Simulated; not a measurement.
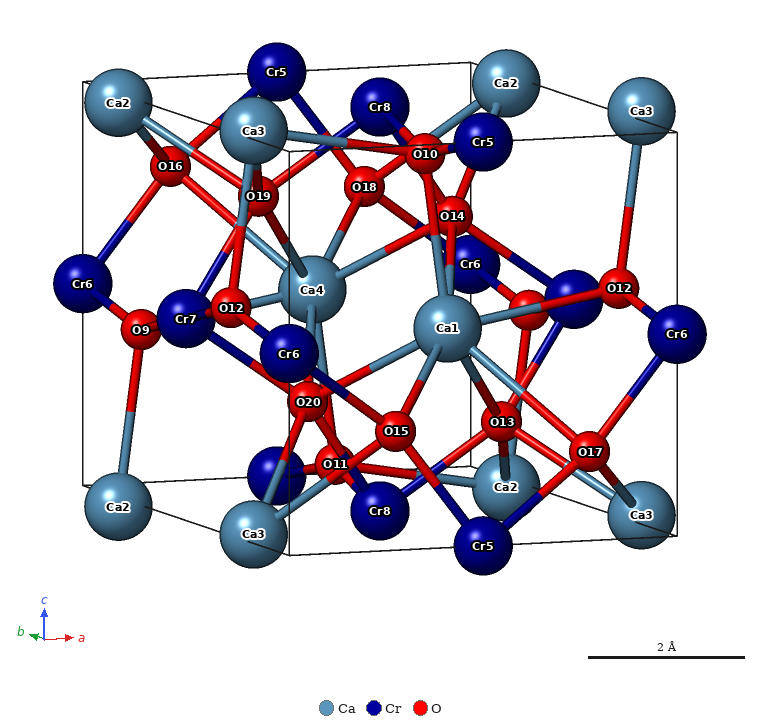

**Figure 1.** The input geometry (ball-and-stick view of the cell of the calculation, seen at an oblique angle; atoms are numbered from 1 in the order of the input).

## CaCrO3: single-point calculation (part 1 of 2)

The run: single-point calculation of CaCrO3 (Pnma, 20 atoms in the cell). Method and program: DFT r2SCAN, scalar-relativistic, plane waves, PAW, spin-polarised.

The structure derives from a Materials Project entry. Figures and captions count atoms from 1; the log counts them from 0 in places.

### Input file
```yaml
crystal:
  lattice:
    - [5.3549138886, 0.0, 0.0]
    - [0.0, 7.4426930015, 0.0]
    - [0.0, 0.0, 5.2522050909]
  atoms:
    - { symbol: Ca, position: [0.5412486624, 0.25, 0.4931556457] }
    - { symbol: Ca, position: [0.9587513376, 0.75, 0.9931556457] }
    - { symbol: Ca, position: [0.0412486624, 0.25, 0.0068443543] }
    - { symbol: Ca, position: [0.4587513376, 0.75, 0.5068443543] }
    - { symbol: Cr, position: [0.5, 0.0, 0.0], spin: 2.0 }
    - { symbol: Cr, position: [0.0, 0.0, 0.5], spin: -2.0 }
    - { symbol: Cr, position: [0.0, 0.5, 0.5], spin: 2.0 }
    - { symbol: Cr, position: [0.5, 0.5, 0.0], spin: -2.0 }
    - { symbol: O, position: [0.017494015, 0.75, 0.4286721543] }
    - { symbol: O, position: [0.482505985, 0.25, 0.9286721543] }
    - { symbol: O, position: [0.517494015, 0.75, 0.0713278457] }
    - { symbol: O, position: [0.982505985, 0.25, 0.5713278457] }
    - { symbol: O, position: [0.7937551804, 0.4631157409, 0.2131433104] }
    - { symbol: O, position: [0.7062448196, 0.5368842591, 0.7131433104] }
    - { symbol: O, position: [0.2937551804, 0.0368842591, 0.2868566896] }
    - { symbol: O, position: [0.2062448196, 0.9631157409, 0.7868566896] }
    - { symbol: O, position: [0.7937551804, 0.0368842591, 0.2131433104] }
    - { symbol: O, position: [0.7062448196, 0.9631157409, 0.7131433104] }
    - { symbol: O, position: [0.2062448196, 0.5368842591, 0.7868566896] }
    - { symbol: O, position: [0.2937551804, 0.4631157409, 0.2868566896] }
basis:
  ecutwfc: 500
  ecutrho_ratio: 4
kpoints:
  mp_grid: { grid: [6, 4, 6] }
hamiltonian:
  xc: r2scan
scf:
  occupations: { method: gaussian, width: 0.05 }
  lower_state_search: "off"
output:
  forces: true
  stress: true
  eigenvalues: true
  populations: true
magnetization:
  spin_polarized: true
```

Run on 8 threads of Arm Neoverse V1, 24 GiB of memory available, shared host.

Run as:
```bash
dft run input.yaml --threads 8 --pin off --max-ram 22528MiB --backend cpu --events-out ev --progress --plain --runs-dir out
```

### What the program printed
```
Engine: dft, aarch64-unknown-linux-gnu
Pseudopotentials: kind: paw
Pseudopotential: Ca, paw, valence charge 10, recommended cutoff 500 eV (meta_gga), Ca.paw
Pseudopotential: Cr, paw, valence charge 14, recommended cutoff 500 eV (meta_gga), Cr.paw
Pseudopotential: O, paw, valence charge 6, recommended cutoff 500 eV (meta_gga), O.paw
Functional definition: r2SCAN
  parameter k0 = 0.174
  parameter k1 = 0.065
  parameter a1 = 4.9479
  exchange = r2scan_x(k0 = k0, k1 = k1, a1 = a1)
  correlation = r2scan_c
Crystal: 20 atoms, lattice volume = 209.327 Å³
Basis set: ecut = 500 eV, 5371 PW (Γ), exchange–correlation on 160×240×160 points (64 copies of the dense FFT grid, shifted against one another)
Bands: 108, of which v1, the nominal top of the filled ones, is band 84 counted from 1 (83 counted from 0)
Symmetry: 4 space group operations
Space group: P21/c (ITA 14), of the structure as read, at distance tolerance 5.9e-5 Å
Magnetic group: BNS 62.447 (UNI 545), of the structure as read, at distance tolerance 5.9e-5 Å
k-points: 56 of 144
Non-local potential: Ca, projectors of the file, l = 0: 3, l = 1: 2, l = 2: 2
Non-local potential: Cr, projectors of the file, l = 0: 3, l = 1: 2, l = 2: 3, l = 3: 1
Non-local potential: O, projectors of the file, l = 0: 2, l = 1: 2, l = 2: 1
PAW form: soft (Blöchl's): semilocal exchange-correlation on the pseudo side does not see the compensation charge
PAW frozen core: Ca, regenerated for the run's functional (the file was generated under x = pbe(κ = 0.804, μ = 0.2195149727645171), c = pbe(β = 0.06672455060314922))
PAW frozen core: Cr, regenerated for the run's functional (the file was generated under x = pbe(κ = 0.804, μ = 0.2195149727645171), c = pbe(β = 0.06672455060314922))
PAW frozen core: O, regenerated for the run's functional (the file was generated under x = pbe(κ = 0.804, μ = 0.2195149727645171), c = pbe(β = 0.06672455060314922))
PAW one-centre angular grid: Ca, 302 points (default); XC on 160 Gauss nodes
PAW one-centre angular grid: Cr, 590 points (default); XC on 160 Gauss nodes
PAW one-centre angular grid: O, 302 points (default); XC on 160 Gauss nodes
Initial density: superposition of atomic densities (chi_scale 0.1, normalization cell, long waves kept (reshape's long-wave potential 0.00 eV rms))
Starting moments: Σ|m| = 8 μB on 4 of 20 sites
Starting magnetic order: altermagnet, d-wave, planar spin-momentum locking; spin-degenerate planes through Γ normal to [0 0 1], [0 1 0] of the run's lattice
Initial wavefunctions: pseudopotential atomic-orbital guess
Functional: x = r2scan, c = r2scan; τ floored in thin density (d = 2e-4 eV/Å³)
SCF iter   1: F=-27635.873427 eV  HF=-27667.030357 eV  |F-HF|=3.12e1  |Δ(HF+E_count)|=         —  Δρ=6.37e-2 (↑6.37e-2 ↓6.37e-2)  dr2=4.04e1  dr2_τ=5.86e-1  dr2_m=8.63e-1  M=-0.000 μB ∫|m|=7.332 μB  β_m=0.30  ethr=3.10e-3  ⟨swp⟩=6.4  Hψ=50788  notcnv=0  defer=913
preconditioner: auto → Kerker (q_TF=auto, 2.630 Å⁻¹)  [metal: Δε(μ)=0.003 eV  Ē_g=14.530 eV  σ=0.050 eV  W_gap=0.03  n_scr=58 (ndim 8)  ℏωp=29.0 eV  f_vac=0.000  D(μ)=23.19/eV (n_scr^D=318)]
spin=Collinear: Kerker preconditioning applied to the charge; magnetization (m = ρ↑ − ρ↓) channel mixes plain (no charge-response kernel on spin).
SCF iter   2: F=-27656.687914 eV  HF=-27663.622908 eV  |F-HF|=6.93e0  |Δ(HF+E_count)|=    3.41e0  Δρ=3.23e-2 (↑3.23e-2 ↓3.23e-2)  dr2=1.10e1  dr2_τ=8.57e-2  dr2_m=2.42e-1  M=-0.001 μB ∫|m|=7.820 μB  β_m=1.00  ethr=3.10e-3  ⟨swp⟩=3.1  Hψ=24869  notcnv=0  defer=1640  κ⁻¹=1.0e0(r=1)
SCF iter   3: F=-27661.558068 eV  HF=-27662.847185 eV  |F-HF|=1.29e0  |Δ(HF+E_count)|=   7.76e-1  Δρ=1.91e-2 (↑1.91e-2 ↓1.91e-2)  dr2=2.64e0  dr2_τ=5.04e-2  dr2_m=7.31e-2  M=0.005 μB ∫|m|=8.287 μB  β_m=1.00  ethr=3.10e-3  ⟨swp⟩=3.0  Hψ=24511  notcnv=0  defer=1648  κ⁻¹=1.1e-2(r=2)
SCF iter   4: F=-27661.385597 eV  HF=-27662.513023 eV  |F-HF|=1.13e0  |Δ(HF+E_count)|=   3.34e-1  Δρ=1.51e-2 (↑1.51e-2 ↓1.40e-2)  dr2=1.66e0  dr2_τ=3.45e-2  dr2_m=2.20e-2  M=-0.085 μB ∫|m|=8.237 μB  β_m=0.30  ethr=1.57e-3  ⟨swp⟩=2.1  Hψ=24424  notcnv=0  defer=1684  κ⁻¹=5.9e-4(r=3)
SCF iter   5: F=-27661.821387 eV  HF=-27662.594904 eV  |F-HF|=7.74e-1  |Δ(HF+E_count)|=   8.19e-2  Δρ=1.59e-2 (↑1.59e-2 ↓1.10e-2)  dr2=1.24e0  dr2_τ=2.84e-2  dr2_m=4.04e-2  M=0.289 μB ∫|m|=8.487 μB  β_m=0.30  ethr=9.86e-4  ⟨swp⟩=3.2  Hψ=21577  notcnv=0  defer=1684  κ⁻¹=4.3e-4(r=4)
SCF iter   6: F=-27661.661660 eV  HF=-27662.774496 eV  |F-HF|=1.11e0  |Δ(HF+E_count)|=   1.80e-1  Δρ=1.56e-2 (↑1.23e-2 ↓1.56e-2)  dr2=1.40e0  dr2_τ=1.20e-2  dr2_m=3.48e-2  M=-0.165 μB ∫|m|=8.521 μB  β_m=1.00  ethr=7.37e-4  ⟨swp⟩=2.1  Hψ=15282  notcnv=0  defer=1742  κ⁻¹=4.1e-4(r=5)
SCF iter   7: F=-27662.679453 eV  HF=-27662.698815 eV  |F-HF|=1.94e-2  |Δ(HF+E_count)|=   7.57e-2  Δρ=6.07e-3 (↑6.07e-3 ↓5.63e-3)  dr2=1.92e-1  dr2_τ=2.94e-3  dr2_m=1.41e-2  M=-0.069 μB ∫|m|=8.453 μB  β_m=0.30  ethr=7.37e-4  ⟨swp⟩=2.6  Hψ=16360  notcnv=0  defer=1742  κ⁻¹=2.3e-4(r=6)
SCF iter   8: F=-27662.736328 eV  HF=-27662.769755 eV  |F-HF|=3.34e-2  |Δ(HF+E_count)|=   7.09e-2  Δρ=6.12e-3 (↑6.12e-3 ↓5.62e-3)  dr2=1.61e-1  dr2_τ=1.59e-3  dr2_m=1.79e-2  M=-0.021 μB ∫|m|=8.441 μB  β_m=0.30  ethr=1.14e-4  ⟨swp⟩=2.4  Hψ=12998  notcnv=0  defer=1754  κ⁻¹=5.0e-6(r=7)
SCF iter   9: F=-27662.751617 eV  HF=-27662.818182 eV  |F-HF|=6.66e-2  |Δ(HF+E_count)|=   4.84e-2  Δρ=5.53e-3 (↑5.53e-3 ↓5.17e-3)  dr2=1.54e-1  dr2_τ=1.38e-3  dr2_m=1.38e-2  M=-0.018 μB ∫|m|=8.433 μB  β_m=0.30  ethr=9.58e-5  ⟨swp⟩=2.6  Hψ=11663  notcnv=0  defer=1754  κ⁻¹=4.9e-6(r=8)
SCF iter  10: F=-27662.841228 eV  HF=-27662.834197 eV  |F-HF|=7.03e-3  |Δ(HF+E_count)|=   1.60e-2  Δρ=3.63e-3 (↑3.63e-3 ↓3.18e-3)  dr2=4.08e-2  dr2_τ=1.31e-3  dr2_m=8.12e-3  M=-0.040 μB ∫|m|=8.396 μB  β_m=0.81  ethr=9.15e-5  ⟨swp⟩=3.0  Hψ=22132  notcnv=0  defer=1769
Mixer restart at iter 10: flushing history
spin-set hold released at iteration 10 (site moments contracting): the magnetisation degrees of freedom join the quasi-Newton model from the next iteration; the mixer history was flushed
SCF iter  11: F=-27662.887320 eV  HF=-27662.856339 eV  |F-HF|=3.10e-2  |Δ(HF+E_count)|=   2.21e-2  Δρ=1.95e-3 (↑1.67e-3 ↓1.95e-3)  dr2=3.76e-3  dr2_τ=4.58e-4  dr2_m=4.05e-3  M=-0.000 μB ∫|m|=8.365 μB  β_m=0.32  ethr=2.43e-5  ⟨swp⟩=2.3  Hψ=22231  notcnv=0  defer=1831  κ⁻¹=1.0e0(r=1)
SCF iter  12: F=-27662.893905 eV  HF=-27662.872600 eV  |F-HF|=2.13e-2  |Δ(HF+E_count)|=   1.63e-2  Δρ=1.55e-3 (↑1.49e-3 ↓1.55e-3)  dr2=1.27e-3  dr2_τ=1.95e-4  dr2_m=3.64e-3  M=-0.000 μB ∫|m|=8.352 μB  β_m=0.30  ethr=2.24e-6  ⟨swp⟩=2.0  Hψ=20462  notcnv=0  defer=1834  κ⁻¹=2.1e-2(r=2)
SCF iter  13: F=-27662.900546 eV  HF=-27662.892285 eV  |F-HF|=8.26e-3  |Δ(HF+E_count)|=   1.97e-2  Δρ=1.15e-3 (↑1.12e-3 ↓1.15e-3)  dr2=5.95e-4  dr2_τ=7.73e-5  dr2_m=2.25e-3  M=-0.000 μB ∫|m|=8.325 μB  β_m=0.30  ethr=7.58e-7  ⟨swp⟩=2.1  Hψ=20822  notcnv=0  defer=1829  κ⁻¹=2.9e-3(r=3)
SCF iter  14: F=-27662.904709 eV  HF=-27662.903808 eV  |F-HF|=9.01e-4  |Δ(HF+E_count)|=   1.15e-2  Δρ=7.60e-4 (↑6.63e-4 ↓7.60e-4)  dr2=4.45e-4  dr2_τ=2.41e-5  dr2_m=7.37e-4  M=0.000 μB ∫|m|=8.285 μB  β_m=0.37  ethr=3.54e-7  ⟨swp⟩=2.3  Hψ=21358  notcnv=0  defer=1827  κ⁻¹=5.1e-4(r=4)
SCF iter  15: F=-27662.905816 eV  HF=-27662.905260 eV  |F-HF|=5.56e-4  |Δ(HF+E_count)|=   1.45e-3  Δρ=2.98e-4 (↑2.98e-4 ↓2.93e-4)  dr2=9.39e-5  dr2_τ=4.99e-6  dr2_m=1.04e-4  M=0.000 μB ∫|m|=8.246 μB  β_m=0.30  ethr=2.65e-7  ⟨swp⟩=2.2  Hψ=20697  notcnv=0  defer=1837  κ⁻¹=1.9e-4(r=5)
SCF iter  16: F=-27662.905715 eV  HF=-27662.905479 eV  |F-HF|=2.36e-4  |Δ(HF+E_count)|=   2.19e-4  Δρ=2.21e-4 (↑2.21e-4 ↓2.10e-4)  dr2=6.23e-5  dr2_τ=2.68e-6  dr2_m=4.40e-5  M=-0.000 μB ∫|m|=8.239 μB  β_m=0.30  ethr=5.59e-8  ⟨swp⟩=2.0  Hψ=21134  notcnv=0  defer=1840  κ⁻¹=8.8e-5(r=6)
SCF iter  17: F=-27662.905803 eV  HF=-27662.905731 eV  |F-HF|=7.20e-5  |Δ(HF+E_count)|=   2.53e-4  Δρ=2.02e-4 (↑2.02e-4 ↓1.90e-4)  dr2=4.63e-5  dr2_τ=1.98e-6  dr2_m=3.70e-5  M=-0.000 μB ∫|m|=8.242 μB  β_m=0.30  ethr=3.71e-8  ⟨swp⟩=2.0  Hψ=19683  notcnv=0  defer=1840  κ⁻¹=1.9e-5(r=7)
SCF iter  18: F=-27662.905932 eV  HF=-27662.905887 eV  |F-HF|=4.48e-5  |Δ(HF+E_count)|=   1.56e-4  Δρ=1.69e-4 (↑1.69e-4 ↓1.60e-4)  dr2=3.44e-5  dr2_τ=1.34e-6  dr2_m=2.74e-5  M=-0.000 μB ∫|m|=8.241 μB  β_m=0.30  ethr=2.76e-8  ⟨swp⟩=2.0  Hψ=19667  notcnv=0  defer=1840  κ⁻¹=2.7e-6(r=8)
SCF iter  19: F=-27662.906151 eV  HF=-27662.906136 eV  |F-HF|=1.46e-5  |Δ(HF+E_count)|=   2.49e-4  Δρ=9.28e-5 (↑9.28e-5 ↓8.75e-5)  dr2=1.30e-5  dr2_τ=4.88e-7  dr2_m=8.71e-6  M=0.000 μB ∫|m|=8.242 μB  β_m=0.30  ethr=2.05e-8  ⟨swp⟩=3.0  Hψ=23501  notcnv=0  defer=1840  κ⁻¹=3.7e-5(r=8)
SCF iter  20: F=-27662.906215 eV  HF=-27662.906210 eV  |F-HF|=5.11e-6  |Δ(HF+E_count)|=   7.41e-5  Δρ=5.48e-5 (↑5.48e-5 ↓5.10e-5)  dr2=7.82e-6  dr2_τ=1.99e-7  dr2_m=2.95e-6  M=0.000 μB ∫|m|=8.240 μB  β_m=0.30  ethr=7.77e-9  ⟨swp⟩=2.9  Hψ=22108  notcnv=0  defer=1841  κ⁻¹=4.7e-5(r=8)
SCF iter  21: F=-27662.906239 eV  HF=-27662.906234 eV  |F-HF|=4.86e-6  |Δ(HF+E_count)|=   2.40e-5  Δρ=2.34e-5 (↑2.09e-5 ↓2.34e-5)  dr2=2.89e-6  dr2_τ=4.96e-8  dr2_m=3.53e-7  M=0.000 μB ∫|m|=8.241 μB  β_m=0.30  ethr=4.66e-9  ⟨swp⟩=2.9  Hψ=23635  notcnv=0  defer=1840  κ⁻¹=5.2e-5(r=8)
SCF iter  22: F=-27662.906240 eV  HF=-27662.906240 eV  |F-HF|=1.15e-7  |Δ(HF+E_count)|=   5.45e-6  Δρ=1.61e-5 (↑1.61e-5 ↓1.60e-5)  dr2=1.12e-6  dr2_τ=2.16e-8  dr2_m=2.25e-7  M=-0.000 μB ∫|m|=8.242 μB  β_m=0.30  ethr=1.72e-9  ⟨swp⟩=2.0  Hψ=20076  notcnv=0  defer=1840  κ⁻¹=8.1e-5(r=8)
SCF iter  23: F=-27662.906240 eV  HF=-27662.906240 eV  |F-HF|=2.01e-7  |Δ(HF+E_count)|=   4.47e-7  Δρ=6.86e-6 (↑6.86e-6 ↓6.49e-6)  dr2=1.60e-7  dr2_τ=4.28e-9  dr2_m=3.66e-8  M=-0.000 μB ∫|m|=8.242 μB  β_m=0.30  ethr=6.64e-10  ⟨swp⟩=2.0  Hψ=19818  notcnv=0  defer=1840  κ⁻¹=2.1e-4(r=8)
SCF iter  24: F=-27662.906240 eV  HF=-27662.906240 eV  |F-HF|=5.07e-7  |Δ(HF+E_count)|=   3.16e-7  Δρ=5.00e-6 (↑5.00e-6 ↓4.73e-6)  dr2=5.99e-8  dr2_τ=1.77e-9  dr2_m=1.98e-8  M=-0.000 μB ∫|m|=8.242 μB  β_m=0.30  ethr=5.95e-11  ⟨swp⟩=11.8  Hψ=55791  notcnv=0  κ⁻¹=6.5e-4(r=8)
SCF iter  25: F=-27662.906240 eV  HF=-27662.906240 eV  |F-HF|=1.21e-7  |Δ(HF+E_count)|=   4.88e-7  Δρ=3.27e-6 (↑2.67e-6 ↓3.27e-6)  dr2=1.95e-8  dr2_τ=7.46e-10  dr2_m=8.94e-9  M=-0.000 μB ∫|m|=8.242 μB  ethr=3.57e-11  ⟨swp⟩=4.0  Hψ=37728  notcnv=0
SCF 1 converged in 25 iterations: F = -27662.906240 eV  dr2 = 1.95e-8
  greatest PAW one-centre occupation: 1.000 electrons in one spin orbital (limit 2), on the Cr atom at site 6 (counted from 0), in its partial waves of l = 0
```

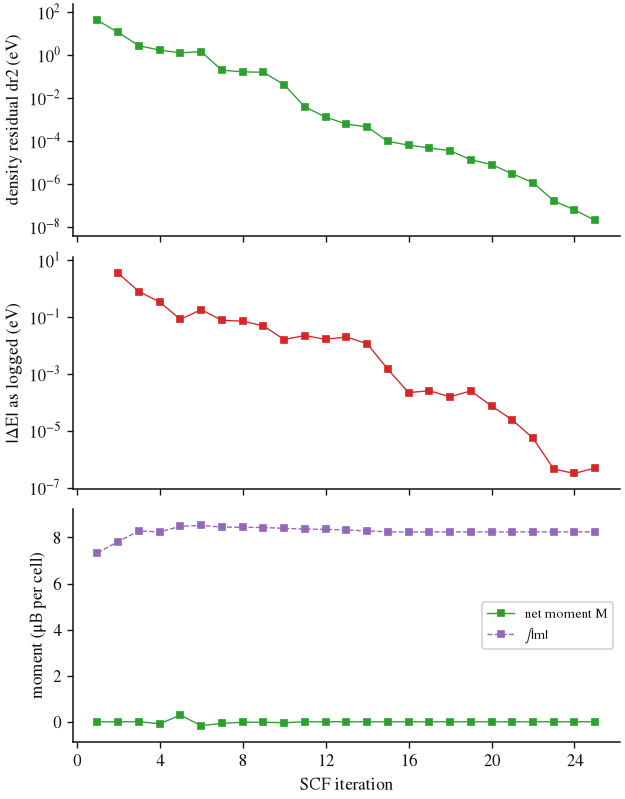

**Figure 2.** Convergence of the self-consistent field: density residual dr2, size of the energy change and magnetic moment against the SCF iteration. The residual falls almost steadily, with no more than small rises. The net moment starts and ends at 0.0 μB per cell.

```
this state was not tested for a lower state beside it, because the mixer in use, unlike msr1, does not test its closes by its own steps (another_mixer; see scf.mixing.algorithm and scf.lower_state_search)
SCF converged after 25 iterations
Magnetization: -0.0000 μB (84.0000 up, 84.0000 down)
Absolute magnetization: 8.2624 μB (∫|ρ↑−ρ↓|, with the PAW one-centre terms)
Spin contamination: 3.9188 ħ² per cell (⟨S²⟩ above its minimum at these occupations)
Per-site moments (μB) at R_I (Å): [(-2.0039222377656357e-7, 0.9524417544456265), (-2.0039222370351505e-7, 0.9524417544456264), (-2.003922237958748e-7, 0.9524417544456265), (-2.003922235877068e-7, 0.9524417544456262), (1.5874033768706648, 0.778854774468458), (-1.5874119926448615, 0.778854774468458), (1.5874033768706648, 0.778854774468458), (-1.5874119926448613, 0.778854774468458), (-4.908634597439705e-6, 0.783883202619639), (-4.908634597248447e-6, 0.783883202619639), (-4.908634597381031e-6, 0.783883202619639), (-4.9086345972206546e-6, 0.783883202619639), (-0.026327040797031926, 0.778854774468458), (0.026336788887649492, 0.778854774468458), (-0.02632704079703195, 0.778854774468458), (0.026336788887649586, 0.778854774468458), (0.0263367888876496, 0.778854774468458), (-0.026327040797031936, 0.778854774468458), (-0.026327040797031784, 0.778854774468458), (0.026336788887649534, 0.778854774468458)]
Free energy (F): -27662.906240 eV
Harris-Foulkes:  -27662.906240 eV  (|F-HF|=1.21e-7)
Internal energy: -27662.906240 eV  (E = F + TS)
E sigma→0 (E₀):  -27662.906240 eV
Entropy (-TS):   -0.000000 eV (-0.000 meV/atom)
Fermi energy:    10.631129 eV
```
